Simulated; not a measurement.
## Collinear magnetic orders of GdY3

A self-consistent run ends on one state, which hangs on the start. Several orders of GdY3 are therefore started and their energies compared.

Method: LDA with U = 4.8 eV on Gd f; plane-wave spin-polarised DFT, collinear, default PAW files, self-consistent single point.

## 1. Set-up

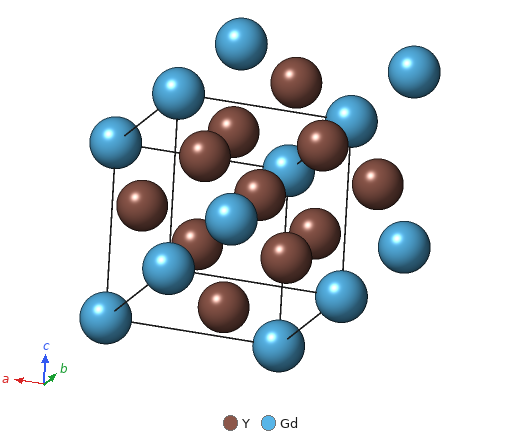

Start, viewed from a free direction; yttrium brown, gadolinium blue. 1×2×1 cells are drawn. Some periodic images of atoms are drawn too.

## 2. Run 1 (ferro +)

The density is converged from the given moments; the state reached depends on that start.

All moments start parallel, the simplest order.

Contents of input.yaml:

```yaml
crystal:
  lattice:
    - [5.1009081133, 0.0, 0.0]
    - [0.0, 5.1009081133, 0.0]
    - [0.0, 0.0, 5.1009081133]
  atoms:
    - { symbol: "Y", position: [0.5, 0.0, 0.5] }
    - { symbol: "Y", position: [0.0, 0.5, 0.5] }
    - { symbol: "Y", position: [0.5, 0.5, 0.0] }
    - { symbol: Gd, position: [0.0, 0.0, 0.0], spin: 7.0 }
magnetization:
  spin_polarized: true
kpoints:
  mp_grid: { grid: [10, 10, 10] }
hamiltonian:
  xc: lda
  hubbard: { sites: [{ species: Gd, l: f, u_eff: 4.8 }] }
scf:
  occupations: { method: fermi_dirac, width: 0.05 }
checkpoint:
  write: ground.run
  compress: false
  write_wavefunctions: false
  write_every: 100000
output:
  write_density: true
  write_potential: true
  elf: true
  volumetric_format: npy
```

Run with:

```sh
dft run input.yaml --threads 2 --pin off --max-ram 5120MiB --backend cpu --events-out ev --progress --plain --runs-dir out
```

Numbers of over 12 decimals in the logs are rounded to 6 here.

What it wrote:

```text
Y: projections on atomic orbitals take those of the free atom [Ar 3d10] 4s2 4p6 4d1 5s2, of charge +0.00 (hamiltonian.pseudopotentials.projection_atoms); the dataset's partial waves leave at most 3.7e-6 of an orbital's norm unspanned inside its sphere
Gd: projections on atomic orbitals take those of the free atom [Kr 4d10] 4f7 5s2 5p6 5d1 6s2, of charge +0.00 (hamiltonian.pseudopotentials.projection_atoms); the dataset's partial waves leave at most 2.5e-4 of an orbital's norm unspanned inside its sphere
Engine: dft, aarch64-unknown-linux-gnu
Pseudopotentials: kind: paw
Pseudopotential: Y, paw, valence charge 11, recommended cutoff 420 eV (normal), Y.paw
Pseudopotential: Gd, paw, valence charge 18, recommended cutoff 420 eV (normal), Gd.paw
Functional definition: SPW92
  exchange = slater_x
  correlation = pw_c
Crystal: 4 atoms, lattice volume = 132.722 Å³
Basis set: ecut = 420 eV, 2553 PW (Γ)
Bands: 35, of which v1, the nominal top of the filled ones, is band 26 counted from 1 (25 counted from 0)
Symmetry: 48 space group operations
Space group: Pm-3m (ITA 221), of the structure as read, at distance tolerance 5.1e-5 Å
Magnetic group: BNS 221.92 (UNI 1594), of the structure as read, at distance tolerance 5.1e-5 Å
k-points: 56 of 1000
Non-local potential: Y, projectors of the file, l = 0: 3, l = 1: 2, l = 2: 2, l = 3: 1
Non-local potential: Gd, projectors of the file, l = 0: 3, l = 1: 2, l = 2: 2, l = 3: 3
PAW form: soft (Blöchl's): semilocal exchange-correlation on the pseudo side does not see the compensation charge
PAW frozen core: Y, regenerated for the run's functional, and the local potential with it (the file was generated under x = pbe(κ = 0.804, μ = 0.219515), c = pbe(β = 0.066725))
PAW frozen core: Gd, regenerated for the run's functional, and the local potential with it (the file was generated under x = pbe(κ = 0.804, μ = 0.219515), c = pbe(β = 0.066725))
PAW one-centre angular grid: Y, 590 points (default); XC on 64 Gauss nodes
PAW one-centre angular grid: Gd, 590 points (default); XC on 64 Gauss nodes
Initial density: superposition of atomic densities (chi_scale 0.1, normalization cell)
Starting moments: Σ|m| = 7 μB on 1 of 4 sites
Initial wavefunctions: pseudopotential atomic-orbital guess
Functional: x = slater, c = lda
iter 1 solved again at ethr=1.34e-3 eV; its pass at ethr=3.10e-3 eV (dr2=6.84e-1 eV) is discarded
SCF iter   1: F=—  HF=-20362.146709 eV  |F-HF|=—  |Δ(HF+E_count)|=         —  Δρ=2.48e-2 (↑6.92e-3 ↓2.48e-2)  dr2=6.89e-1  dr2_m=2.62e-1  M=7.340 μB ∫|m|=7.418 μB  β_m=0.30  ethr=1.34e-3  ⟨swp⟩=1.0  Hψ=19706  notcnv=0
Mixer restart at iter 1: flushing history
preconditioner: auto → Kerker (q_TF=auto, 2.326 Å⁻¹)  [metal: Δε(μ)=0.002 eV  Ē_g=5.436 eV  σ=0.050 eV  W_gap=0.01  n_scr=26 (ndim 8)  ℏωp=14.0 eV  f_vac=0.000  D(μ)=7.32/eV (n_scr^D=80)]
spin=Collinear: Kerker preconditioning applied to the charge; magnetization (m = ρ↑ − ρ↓) channel mixes plain (no charge-response kernel on spin).
SCF iter   2: F=—  HF=-20362.516260 eV  |F-HF|=—  |Δ(HF+E_count)|=   3.70e-1  Δρ=2.05e-2 (↑6.48e-3 ↓2.05e-2)  dr2=4.43e-1  dr2_m=1.93e-1  M=7.376 μB ∫|m|=7.490 μB  β_m=0.42  ethr=1.34e-3  ⟨swp⟩=2.9  Hψ=6686  notcnv=0  defer=63
SCF iter   3: F=—  HF=-20363.139344 eV  |F-HF|=—  |Δ(HF+E_count)|=   6.23e-1  Δρ=4.59e-3 (↑1.76e-3 ↓4.59e-3)  dr2=4.89e-2  dr2_m=4.33e-3  M=7.500 μB ∫|m|=7.647 μB  β_m=0.52  ethr=8.68e-4  ⟨swp⟩=4.0  Hψ=10236  notcnv=0  defer=63
SCF iter   4: F=—  HF=-20363.125887 eV  |F-HF|=—  |Δ(HF+E_count)|=   1.35e-2  Δρ=2.15e-3 (↑1.01e-3 ↓2.15e-3)  dr2=9.43e-3  dr2_m=2.06e-3  M=7.556 μB ∫|m|=7.707 μB  β_m=0.76  ethr=9.59e-5  ⟨swp⟩=3.8  Hψ=10294  notcnv=0  defer=100
SCF iter   5: F=—  HF=-20363.142351 eV  |F-HF|=—  |Δ(HF+E_count)|=   1.65e-2  Δρ=4.49e-4 (↑4.49e-4 ↓4.45e-4)  dr2=1.33e-3  dr2_m=1.99e-5  M=7.551 μB ∫|m|=7.697 μB  β_m=0.85  ethr=1.85e-5  ⟨swp⟩=2.8  Hψ=7724  notcnv=0  defer=137
SCF iter   6: F=—  HF=-20363.141944 eV  |F-HF|=—  |Δ(HF+E_count)|=   4.07e-4  Δρ=3.70e-4 (↑1.36e-4 ↓3.70e-4)  dr2=3.90e-4  dr2_m=3.75e-5  M=7.563 μB ∫|m|=7.706 μB  β_m=0.93  ethr=2.60e-6  ⟨swp⟩=2.4  Hψ=7242  notcnv=0  defer=145
SCF iter   7: F=—  HF=-20363.142094 eV  |F-HF|=—  |Δ(HF+E_count)|=   1.50e-4  Δρ=9.54e-5 (↑2.20e-5 ↓9.54e-5)  dr2=1.91e-5  dr2_m=2.63e-6  M=7.571 μB ∫|m|=7.712 μB  β_m=0.96  ethr=7.65e-7  ⟨swp⟩=2.2  Hψ=7350  notcnv=0  defer=147
SCF iter   8: F=—  HF=-20363.142111 eV  |F-HF|=—  |Δ(HF+E_count)|=   1.79e-5  Δρ=2.34e-5 (↑6.19e-6 ↓2.34e-5)  dr2=8.79e-7  dr2_m=1.76e-7  M=7.573 μB ∫|m|=7.714 μB  β_m=0.98  ethr=3.75e-8  ⟨swp⟩=2.0  Hψ=6327  notcnv=0  defer=147
SCF iter   9: F=—  HF=-20363.142112 eV  |F-HF|=—  |Δ(HF+E_count)|=   8.96e-7  Δρ=2.76e-6 (↑1.34e-6 ↓2.76e-6)  dr2=1.97e-8  dr2_m=2.04e-9  M=7.573 μB ∫|m|=7.714 μB  β_m=0.99  ethr=1.72e-9  ⟨swp⟩=2.0  Hψ=6801  notcnv=0  defer=147
SCF iter  10: F=-20363.142112 eV  HF=-20363.142112 eV  |F-HF|=4.84e-10  |Δ(HF+E_count)|=   9.20e-9  Δρ=4.18e-7 (↑3.97e-7 ↓4.18e-7)  dr2=8.99e-10  dr2_m=1.35e-10  M=7.573 μB ∫|m|=7.714 μB  ethr=3.86e-11  ⟨swp⟩=5.3  Hψ=14615  notcnv=0
SCF 1 converged in 10 iterations: F = -20363.142112 eV  dr2 = 8.99e-10
  greatest PAW one-centre occupation: 0.998 electrons in one spin orbital (limit 2), on the Gd atom at site 3 (counted from 0), in its partial waves of l = 0
SCF converged after 10 iterations
Magnetization: 7.5734 μB (29.2867 up, 21.7133 down)
Absolute magnetization: 7.7148 μB (∫|ρ↑−ρ↓|, with the PAW one-centre terms)
Spin contamination: 0.0876 ħ² per cell (⟨S²⟩ above its minimum at these occupations)
Per-site moments (μB) at R_I (Å): [(0.013142, 1.487841), (0.013142, 1.487841), (0.013142, 1.487841), (7.316538, 1.487841)]
Free energy (F): -20363.142112 eV
Harris-Foulkes:  -20363.142112 eV  (|F-HF|=4.84e-10)
Internal energy: -20363.087832 eV  (E = F + TS)
E sigma→0 (E₀):  -20363.114972 eV
Entropy (-TS):   -0.054280 eV (-13.570 meV/atom)
Fermi energy:    9.760319 eV
--- Per-component energies (eV) ---
  E_band       = -449.212688
  E_kinetic    = 1317.339899
  E_local      = -4220.216439  (includes V_loc(G=0)·N_el)
  E_nonlocal   = 455.559184
  E_hartree    = 1568.184664
  E_xc         = -743.831553
  E_vxc        = -844.666683  (∫ρ·V_xc dr)
  E_hubbard    = 0.035238  (on-site DFT+U / exact-exchange correction)
  E_vhub       = -16.746221  (the Hubbard potential's part of the band-sum identity)
  E_paw        = -14417.416774  (= ΣΔE_a)
  E_vpaw       = -276.851095  (= ΣTr[D̂ρ^β])
  E_aug_tail   = 0.000006  (compensation charges beyond the density's cutoff)
  E_ewald      = -4325.009847
  E_core_change = 2.267791  (= ΣΔE_core)
  E_smearing   = -0.054280  (= −TS)
  E_closure    = -0.000000  (closes the sum)
  Σ components = -20363.142112   (vs F -20363.142112, Δ=0.00e0)
--- Band table (eV; the first three rows and the last of 112) ---
  k-point 0 ↑: bands = [... 22 lower, 2.2514, 4.9799, 7.8501, 7.8501, 8.0210, 8.7309, 8.7309, 8.7309, ... 5 higher]
  k-point 1 ↑: bands = [... 22 lower, 2.2516, 5.0639, 7.8742, 7.9190, 8.0724, 8.7749, 8.7814, 8.7814, ... 5 higher]
  k-point 2 ↑: bands = [... 22 lower, 2.2519, 5.3103, 7.8645, 8.1148, 8.2611, 8.9054, 8.9313, 8.9313, ... 5 higher]
  k-point 55 ↓: bands = [... 22 lower, 10.7547, 10.7547, 11.2956, 11.2956, 11.2956, 11.4185, 11.4185, 11.4185, ... 5 higher]
Occupation matrices written to <dir>
```

It took 21 s on 2 threads of Arm Neoverse V2, shared host; peak memory 0.79 GiB.

Site moment by atom:

```tsv
atom	site moment (μB)
Y1	0.01
Y2	0.01
Y3	0.01
Gd4	7.32
```

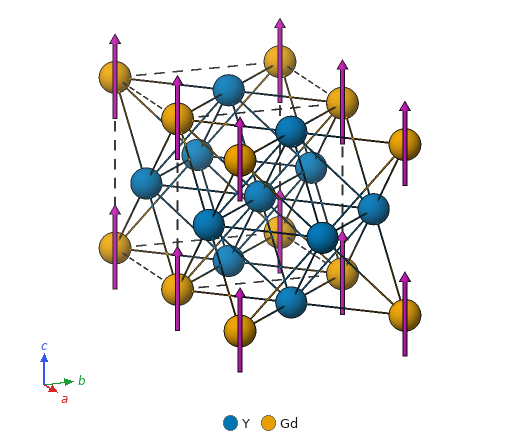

Site moment as arrows, the longest 7.32 μB. Up and down stand for the sign. Arrows give size and sign along the axis of quantisation, drawn up and down the page. 2×1×1 cells are drawn. Some periodic images of atoms are drawn too.

The run ends ferromagnetic, with moments up to 7.32 μB.

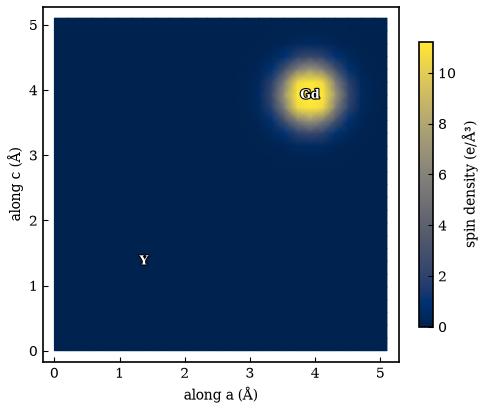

Spin density in the ac plane at fractional y = 0.000, with atoms of Y and Gd within 0.2 Å of it. The map starts off the cell's origin, so that atoms lie inside it.

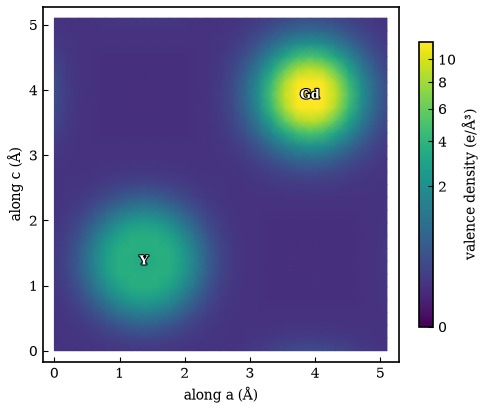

Valence density in the ac plane at fractional y = 0.000, with atoms of Y and Gd within 0.2 Å of it. It is the smooth field of the valence electrons, not physical close to the nuclei. The map starts off the cell's origin, so that atoms lie inside it. The colour scale is stretched toward low values.

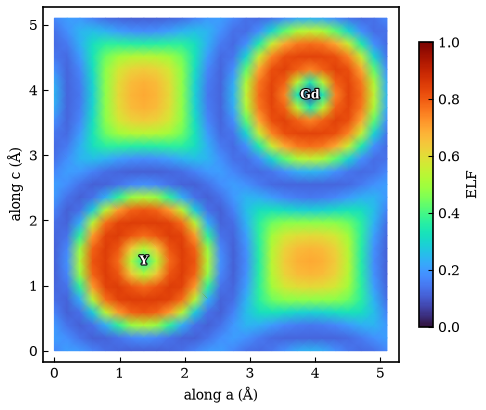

ELF in the ac plane at fractional y = 0.000, with atoms of Y and Gd within 0.2 Å of it. It is the smooth field of the valence electrons, not physical close to the nuclei. The map starts off the cell's origin, so that atoms lie inside it.

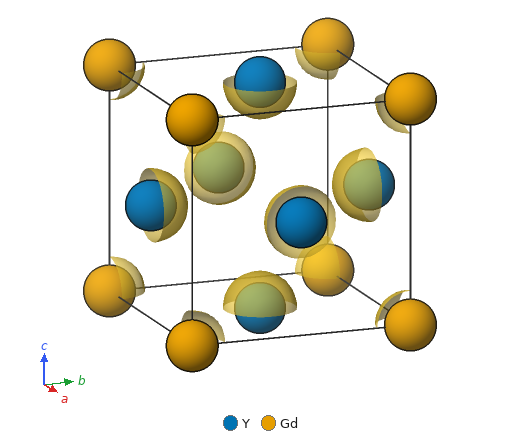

Surface of ELF = 0.78.

## 3. Order 2, typed as antiferro q=(0,0,1/2) +−

Wavevectors q are in fractions of the reciprocal vectors of the first cell as typed.

Now an order with opposed moments, at the same cutoff and smearing.

The cell is doubled to 8 atoms to hold this order.

input.yaml, the sections that differ from step 2:

```yaml
crystal:
  lattice:
    - [5.1009081133, 0.0, 0.0]
    - [0.0, 5.1009081133, 0.0]
    - [0.0, 0.0, 10.2018162266]
  atoms:
    - { symbol: "Y", position: [0.5, 0.0, 0.25] }
    - { symbol: "Y", position: [0.5, 0.0, 0.75] }
    - { symbol: "Y", position: [0.0, 0.5, 0.25] }
    - { symbol: "Y", position: [0.0, 0.5, 0.75] }
    - { symbol: "Y", position: [0.5, 0.5, 0.0] }
    - { symbol: "Y", position: [0.5, 0.5, 0.5] }
    - { symbol: Gd, position: [0.0, 0.0, 0.0], spin: 7.0 }
    - { symbol: Gd, position: [0.0, 0.0, 0.5], spin: -7.0 }
kpoints:
  mp_grid: { grid: [10, 10, 5] }
# magnetization, hamiltonian, scf, checkpoint: as in step 2
# output: removed
```

What it wrote:

```text
[...]
Crystal: 8 atoms, lattice volume = 265.444 Å³
Basis set: ecut = 420 eV, 5147 PW (Γ)
Bands: 70, of which v1, the nominal top of the filled ones, is band 51 counted from 1 (50 counted from 0)
Symmetry: 16 space group operations
[...]
k-points: 63 of 500
[...]
Starting moments: Σ|m| = 14 μB on 2 of 8 sites
Starting magnetic order: antiferromagnet; a translation exchanges its spin sublattices: spin-degenerate at every k-point
[...]
SCF iter   9: F=-40726.309463 eV  HF=-40726.309463 eV  |F-HF|=2.34e-8  |Δ(HF+E_count)|=   4.87e-7  Δρ=2.21e-6 (↑2.21e-6 ↓2.21e-6)  dr2=1.05e-8  dr2_m=9.85e-9  M=0.000 μB ∫|m|=15.755 μB  ethr=9.80e-11  ⟨swp⟩=12.9  Hψ=20861  notcnv=0
SCF 1 converged in 9 iterations: F = -40726.309463 eV  dr2 = 1.05e-8
[...]
SCF converged after 9 iterations
Magnetization: 0.0000 μB (51.0000 up, 51.0000 down)
Absolute magnetization: 15.7559 μB (∫|ρ↑−ρ↓|, with the PAW one-centre terms)
[...]
Per-site moments (μB) at R_I (Å): [(-3.0632415037831403e-16, 1.487841), (2.796652350005285e-16, 1.487841), (-2.7514150297846647e-16, 1.487841), (2.4848258760068037e-16, 1.487841), (0.040823, 1.487841), (-0.040823, 1.487841), (7.368222, 1.487841), (-7.368222, 1.487841)]
Free energy (F): -40726.309463 eV
[...]
Internal energy: -40726.210653 eV  (E = F + TS)
E sigma→0 (E₀):  -40726.260058 eV
Entropy (-TS):   -0.098810 eV (-12.351 meV/atom)
Fermi energy:    9.764348 eV
[...]
Occupation matrices written to <dir>
```

Elapsed: 51 s, on 2 threads; peak memory 2 GiB; 1.7 min of CPU time.

Site moment by atom:

```tsv
atom	site moment (μB)
Y1	0.00
Y2	0.00
Y3	0.00
Y4	0.00
Y5	0.04
Y6	-0.04
Gd7	7.37
Gd8	-7.37
```

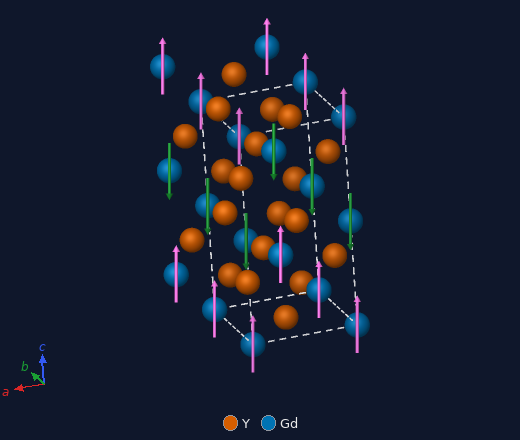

Site moment as arrows, the longest 7.37 μB. Up and down stand for the sign. Arrows give size and sign along the axis of quantisation, drawn up and down the page. The two directions have two colours. 1×2×1 cells are drawn. Some periodic images of atoms are drawn too.

The run ends antiferromagnetic, with moments up to 7.37 μB, 3.15 meV an atom below the first run in free energy.

(Part 1 of 2 ends here.)

[Logs and program files are shortened in this print: banners, set-up blocks, solver, clock and traceback lines can be left out without a mark of their own.]

[Logs are printed without paths, hosts, clocks, repeated set-up lines and the standing remarks that a program may print on its own settings, such as how far it seeks lower states.]

[Hosts, paths, dates, database ids (printed as entryN), source tags and the programs' standing remarks are cut or masked in the printed files.]

[Where a cell is said to come from a database of computed structures, the database is the Materials Project.]
